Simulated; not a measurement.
## Single-point calculation of PtF2

PtF2, computed with RKS SPW92/def2-mTZVPP.

The geometry was changed on purpose from one at this level: PBE-D4/def2-TZVP. Figures and captions count atoms from 1; the log counts them from 0 in places.

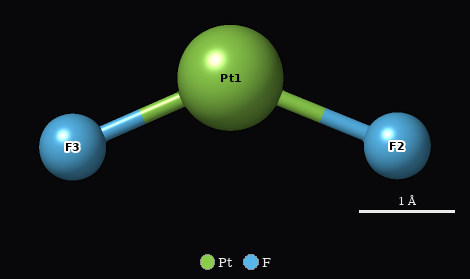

*The input geometry (ball-and-stick view, seen on its broad side; atoms are numbered from 1 in the order of the input). Sticks mark near contacts.*

Bond lengths as drawn: F–Pt 1.82 to 1.90 Å.

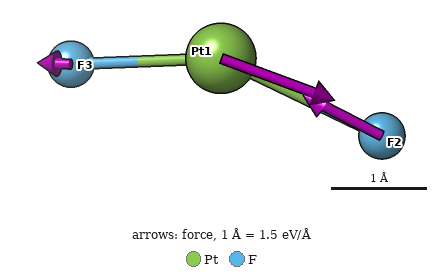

*Forces on the atoms as pink arrows (ball-and-stick view, seen at a tilt; atoms are numbered from 1 in the order of the input).*

The largest act on Pt1 (1.93 eV/Å); F2 (1.44 eV/Å); F3 (0.61 eV/Å). The geometry is not a stationary point of this energy.

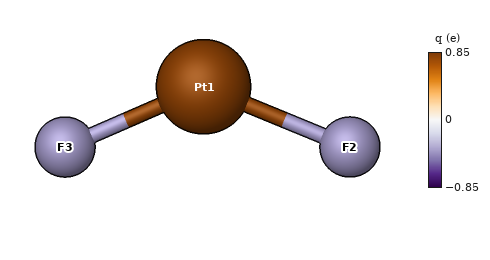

*Mulliken charges, as the colour of each atom (ball-and-stick view, seen at a tilt; atoms are numbered from 1 in the order of the input).*

By element: Pt +0.81 and F −0.40 e.

The input and output of the run follow.

## Input
```yaml
crystal:
  periodic: [false, false, false]
  atoms:
    - {symbol: Pt, position_ang: [0.444547, 0.035559, 0.262024]}
    - {symbol: F, position_ang: [0.416176, -1.233373, -1.149680]}
    - {symbol: F, position_ang: [-0.750387, 1.243160, 0.900993]}
basis:
  gaussian: {orbitals: def2-mTZVPP}
hamiltonian: {xc: {name: SPW92}, pseudopotentials: {relativity: scalar}}
output: {forces: true}
```

Run as:
```bash
dft run in.yaml --threads 4 --pin off --events-out ev --progress --plain --max-ram 3916MiB
```

## The program's output
```
Functional definition: SPW92
  name "SPW92"
  cite "Dirac, Proc. Camb. Phil. Soc. 26, 376 (1930) doi:10.1017/S0305004100016108"
  cite "Slater, Phys. Rev. 81, 385 (1951) doi:10.1103/PhysRev.81.385"
  cite "Perdew & Wang, Phys. Rev. B 45, 13244 (1992) doi:10.1103/PhysRevB.45.13244"
  exchange = slater_x
  correlation = pw_c
653 factors; their error is unknown
mean field evaluation 1: about -8643.3910 eV, gradient 4.6e1 eV
mean field evaluation 2: about -8581.9871 eV, gradient 1.8e2 eV
mean field evaluation 4: about -8644.7040 eV, gradient 3.5e1 eV
mean field evaluation 8: about -8646.8392 eV, gradient 1.9e0 eV
mean field evaluation 16: about -8646.8396 eV, gradient 7.5e-2 eV
mean field evaluation 32: about -8644.1864 eV, gradient 8.6e0 eV
mean field evaluation 64: about -8646.7798 eV, gradient 1.7e0 eV
mean field -8646.83966312 eV, -317.7654965813 hartree, gradient 2.4e-5 eV, S^2 0.000000; 6 other end points of the search recorded, 0 dependent functions left out
the calculation of the forces begins
reference -8646.83969623 eV, -317.7654977981 hartree; 18, 18 occupied and 66, 66 virtual orbitals, 653 factors
Total energy: -8646.83969623 eV, -317.7654977981 hartree
Relativity: scalar
Atom 0 at     0.444547     0.035559     0.262024 Å, force     0.270698    -1.362914    -1.342622 eV/Å
Atom 1 at     0.416176    -1.233373    -1.149680 Å, force     0.081214     0.943428     1.084239 eV/Å
Atom 2 at    -0.750387     1.243160     0.900993 Å, force    -0.351912     0.419486     0.258382 eV/Å
Dipole moment:     0.206574     0.056278     0.180984 e Å
```

## Results in brief

| quantity | value |
| --- | --- |
| outcome | converged |
| total energy | −8646.8397 eV |
| SCF solution under orbital rotations | stable |
| largest force (length of the vector) | 1.932 eV/Å |
| dipole moment | 1.35 D |
| hardware | 4 threads of Intel Xeon, 11 GiB of memory available, shared host |
| wall time | 0.85 s (CPU time 2.6 s) |
| peak memory | 0.26 GiB |
